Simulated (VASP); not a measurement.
# Lattice of TiNCl across functionals and dispersion corrections, part 4 of 4

How close do the usual functionals, with and without dispersion, come to the cell of TiNCl? The start is a cell from a database of measured crystal structures.

VASP 6.6.1, plane waves and PAW; the level of theory is named at each step.

Still holding for the runs below: This run has no spin polarisation, although Ti can carry a moment.

So far. Step 6 (Relaxation with BLYP + D3(BJ)): It ends at 16.09 Å³/atom, -3.5 % from the start, with -0.02 GPa left. The conventional cell has a = 3.264, b = 3.928 and c = 7.530 Å. Step 7 (Relaxation with AM05): It ends at 18.65 Å³/atom, +11.8 % from the start, with -0.05 GPa left. The conventional cell has a = 3.241, b = 3.928 and c = 8.793 Å.

## (8) Relaxation with optB88-vdW

This step: optB88-vdW; plane waves and PAW (Ti_sv, N, Cl) (VASP 6.6.1).

optB88-vdW pairs nonlocal correlation with a B88-type exchange refitted to the binding of molecular dimers.

INCAR reads:

```
SYSTEM = TiNCl
PREC = Accurate
ENCUT = 560
EDIFF = 1E-06
NELM = 100
ISMEAR = -1
SIGMA = 0.05
LREAL = .FALSE.
ALGO = Normal
GGA = BO
AGGAC = 0
LUSE_VDW = .TRUE.
PARAM1 = 0.1833333333
PARAM2 = 0.22
LASPH = .TRUE.
NBANDS = 30
LORBIT = 11
LWAVE = .FALSE.
LCHARG = .FALSE.
KPAR = 4
IBRION = 2
NSW = 60
ISIF = 3
EDIFFG = -0.01
```

POSCAR reads:

```
TiNCl
1.0
    3.2580000000      0.0000000000      0.0000000000
    0.0000000000      3.9370000000      0.0000000000
    0.0000000000      0.0000000000      7.8030000000
Ti N Cl
2 2 2
Direct
    0.0000000000      0.5000000000      0.1000000000
    0.5000000000      0.0000000000      0.9000000000
    0.5000000000      0.5000000000      0.9500000000
    0.0000000000      0.0000000000      0.0500000000
    0.5000000000      0.5000000000      0.3300000000
    0.0000000000      0.0000000000      0.6700000000
```

KPOINTS reads:

```
Automatic mesh
0
Gamma
7 6 3
0 0 0
```

Potentials, in the order of the species: Ti_sv, N and Cl (PBE family, release 64).

The run is started by

```console
$ mpirun -np 4 vasp_std
```

Output:

```text
[banner, memory and clock lines left out]
running    4 mpi-ranks, on    1 nodes
[...]
[... a notice as in an earlier step ...]

 [... a notice as in an earlier step ...]

 LDA part: xc-table for (Slater+PW92), standard interpolation
 POSCAR, INCAR and KPOINTS ok, starting setup
[...]
entering main loop
       N       E                     dE             d eps       ncg     rms          rms(c)
DAV:   1     0.630903979940E+03    0.63090E+03   -0.24414E+04  1920   0.178E+03
DAV:   2     0.586359510448E+02   -0.57227E+03   -0.54922E+03  1996   0.516E+02
DAV:   3    -0.411724658137E+02   -0.99808E+02   -0.96548E+02  3174   0.180E+02
DAV:   4    -0.481404877381E+02   -0.69680E+01   -0.69556E+01  2860   0.471E+01
[...]
DAV:  14    -0.336884951588E+02   -0.31337E-05   -0.26263E-05  2786   0.431E-02    0.111E-02
DAV:  15    -0.336884945920E+02    0.56677E-06   -0.11695E-05  2336   0.238E-02    0.344E-03
DAV:  16    -0.336884945482E+02    0.43820E-07   -0.64434E-07   960   0.862E-03
   1 F= -.33688495E+02 E0= -.33688462E+02  d E =-.336885E+02
[... from here on, the cycles between the ionic steps are left out ...]
   2 F= -.33696616E+02 E0= -.33696581E+02  d E =-.812109E-02
   3 F= -.33707346E+02 E0= -.33707312E+02  d E =-.188511E-01
   4 F= -.33708397E+02 E0= -.33708361E+02  d E =-.105134E-02
   5 F= -.33708411E+02 E0= -.33708376E+02  d E =-.106579E-02
   6 F= -.33708721E+02 E0= -.33708686E+02  d E =-.309613E-03
   7 F= -.33708721E+02 E0= -.33708686E+02  d E =-.309583E-03
   8 F= -.33708873E+02 E0= -.33708838E+02  d E =-.151810E-03
   9 F= -.33709159E+02 E0= -.33709125E+02  d E =-.438176E-03
  10 F= -.33708955E+02 E0= -.33708923E+02  d E =-.234146E-03
  11 F= -.33709205E+02 E0= -.33709172E+02  d E =-.484019E-03
  12 F= -.33709288E+02 E0= -.33709255E+02  d E =-.826216E-04
  13 F= -.33709298E+02 E0= -.33709265E+02  d E =-.931239E-04
  14 F= -.33709403E+02 E0= -.33709370E+02  d E =-.105112E-03
  15 F= -.33709505E+02 E0= -.33709471E+02  d E =-.206701E-03
  16 F= -.33709567E+02 E0= -.33709534E+02  d E =-.622293E-04
  17 F= -.33709623E+02 E0= -.33709589E+02  d E =-.117933E-03
  18 F= -.33709654E+02 E0= -.33709620E+02  d E =-.314512E-04
 trial-energy change:   -0.000031  1 .order   -0.000039   -0.000074   -0.000004
 step:   0.7342(harm=  0.7342)  dis= 0.00084  next Energy=   -33.709662 (dE=-0.391E-04)
 reached required accuracy - stopping structural energy minimisation
```

Run time: 8.6 min. Hardware: 4 MPI ranks of AMD EPYC 9R45, shared host; peak memory 2.1 GiB.

Parts of OUTCAR (step 8):

```text
  Total        0.0302088     -0.0004386     -0.0078289      0.0000000      0.0000000      0.0000000
  in kB        0.4822401     -0.0070010     -0.1249773      0.0000000      0.0000000      0.0000000
  external PRESSURE =       0.1167540 kB  Pullay stress =       0.0000000 kB

 POSITION                                       TOTAL-FORCE (eV/Angst)
 -----------------------------------------------------------------------------------
      0.00000      1.97387      0.77369         0.000000      0.000000     -0.000898
      1.63431      0.00000      7.00429         0.000000      0.000000      0.000898
      1.63431      1.97387      7.39297         0.000000      0.000000     -0.000426
      0.00000      0.00000      0.38501         0.000000      0.000000      0.000426
      1.63431      1.97387      2.60992         0.000000      0.000000     -0.004870
      0.00000      0.00000      5.16807         0.000000      0.000000      0.004870
 -----------------------------------------------------------------------------------
    total drift:                                0.000000     -0.000000      0.000000

  FREE ENERGIE OF THE ION-ELECTRON SYSTEM (eV)
  ---------------------------------------------------
  free  energy   TOTEN  =       -33.7096542622 eV

  energy  without entropy=      -33.7095865420  energy(sigma->0) =      -33.70962040

[... 2 parts as in an earlier step ...]

[... 2 further parts left out ...]
[key lines of the parts left out:]
E-fermi :   3.8756
```

It ends at 16.73 Å³/atom, +0.3 % from the start, with 0.01 GPa left. The conventional cell has a = 3.269, b = 3.948 and c = 7.778 Å.

## (9) The cells as a table

This step: relaxed cells at several levels; plane waves and PAW (VASP 6.6.1).

This step runs nothing: it gathers the runs above.

Lengths are those of the conventional cell; cost is the wall time of each run, as given at its step, times its ranks, without the set-up around it. Results by level, by row:

| level | volume (Å³/atom) | change from the start (%) | a (Å) | b (Å) | c (Å) | cost (core minutes) |
| --- | --- | --- | --- | --- | --- | --- |
| LDA | 15.73 | -5.7 | 3.209 | 3.896 | 7.546 | 15.1 |
| PBEsol | 17.18 | 3 | 3.235 | 3.926 | 8.116 | 11.9 |
| r2SCAN | 17.25 | 3.4 | 3.263 | 3.937 | 8.053 | 53.9 |
| r2SCAN + rVV10 | 16.62 | -0.4 | 3.257 | 3.93 | 7.79 | 72.5 |
| BLYP + D3(BJ) | 16.09 | -3.5 | 3.264 | 3.928 | 7.53 | 27.1 |
| AM05 | 18.65 | 11.8 | 3.241 | 3.928 | 8.793 | 13.7 |
| optB88-vdW | 16.73 | 0.3 | 3.269 | 3.948 | 7.778 | 34.5 |

## (10) Results

```json
{
 "volume, LDA": "15.73 Å³/atom",
 "volume, PBEsol": "17.18 Å³/atom",
 "volume, r2SCAN": "17.25 Å³/atom",
 "volume, r2SCAN + rVV10": "16.62 Å³/atom",
 "volume, BLYP + D3(BJ)": "16.09 Å³/atom",
 "volume, AM05": "18.65 Å³/atom",
 "volume, optB88-vdW": "16.73 Å³/atom"
}
```

In words: For TiNCl the levels give volumes between 15.73 Å³/atom (LDA) and 18.65 Å³/atom (AM05), a spread of 18.6 %, while the cost of the finished runs spans a factor of 6.1. Within 1 % of experiment on every length: r2SCAN + rVV10 and optB88-vdW. The nearest, r2SCAN + rVV10, took 2.1 times the core time of optB88-vdW and lowers the largest miss from 0.41 to 0.19 %. Thermal and zero-point expansion, often some tenths of a per cent in length, bear on this order: with the measured lengths lowered by an assumed 0.4 % the nearest is still r2SCAN + rVV10. The costs hold the number of ionic steps as well as the price of the functional. Adding rVV10 to r2SCAN changes the volume by -3.6 % (a by -0.2 %, b by -0.2 % and c by -3.3 %). The bonds form layers, and the correction acts mostly on one axis: the spacing that dispersion holds. Within 0.02 Å all end in space group Pmmn; the runs can't lower the symmetry of the start. Magnetism was not tested. Each is a single relaxation on the plane waves of the start cell, so larger changes of volume carry a basis-set error that was not tested here.

Computed beside measured:

| quantity | measured | LDA | PBEsol | r2SCAN | r2SCAN + rVV10 | BLYP + D3(BJ) | AM05 | optB88-vdW |
| --- | --- | --- | --- | --- | --- | --- | --- | --- |
| lattice constant a (our axis b, matched by order of length) (Å) | 3.9373 | 3.896 (-1.0 %) | 3.926 (-0.3 %) | 3.937 (+0.0 %) | 3.930 (-0.2 %) | 3.928 (-0.2 %) | 3.928 (-0.2 %) | 3.948 (+0.3 %) |
| lattice constant b (our axis a, matched by order of length) (Å) | 3.2554 | 3.209 (-1.4 %) | 3.235 (-0.6 %) | 3.263 (+0.2 %) | 3.257 (+0.1 %) | 3.264 (+0.3 %) | 3.241 (-0.4 %) | 3.269 (+0.4 %) |
| lattice constant c (Å) | 7.7997 | 7.546 (-3.3 %) | 8.116 (+4.1 %) | 8.053 (+3.3 %) | 7.790 (-0.1 %) | 7.530 (-3.5 %) | 8.793 (+12.7 %) | 7.778 (-0.3 %) |

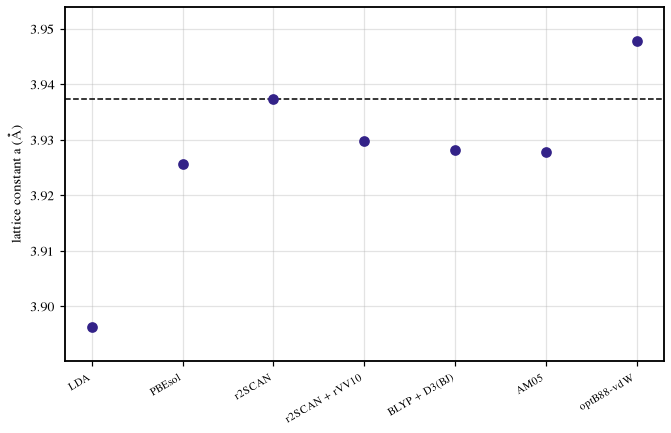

The lattice constant a by level; the dashed line is the measured value.

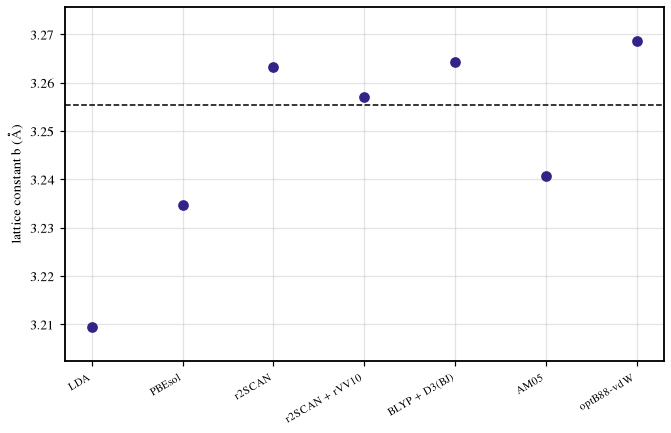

The lattice constant b by level; the dashed line is the measured value.

Measured values from arxiv:1908.10978 (2019).

Verdict: For the lattice constant a, of the levels listed nearest comes r2SCAN (+0.0 %, good agreement) and farthest LDA (-1.0 %, fair agreement). For the lattice constant b, of the levels listed nearest comes r2SCAN + rVV10 (+0.1 %, good agreement) and farthest LDA (-1.4 %, fair agreement). For the lattice constant c, of the levels listed nearest comes r2SCAN + rVV10 (-0.1 %, good agreement) and farthest AM05 (+12.7 %, a clear miss). The grades are ours: good and fair within 0.7 and 1.5 % for the lattice constant a, 0.7 and 1.5 % for the lattice constant b and 0.8 and 2 % for the lattice constant c. Zero-point motion and thermal expansion are not in the computed lattice constants.

[Lines on the potential files, build, host, timing and source positions are cut from VASP's logs without a mark.]

[Logs are printed without paths, hosts, clocks, repeated set-up lines and the standing remarks that a program may print on its own settings, such as how far it seeks lower states.]

[Hosts, paths, dates, database ids (printed as entryN), source tags and the programs' standing remarks are cut or masked in the printed files.]

[A measured line is paired with the nearest computed mode of its activity, which favours agreement.]

[In band tables of VASP the shares of atoms and orbitals are scaled to a sum of 1 inside the atoms' spheres.]
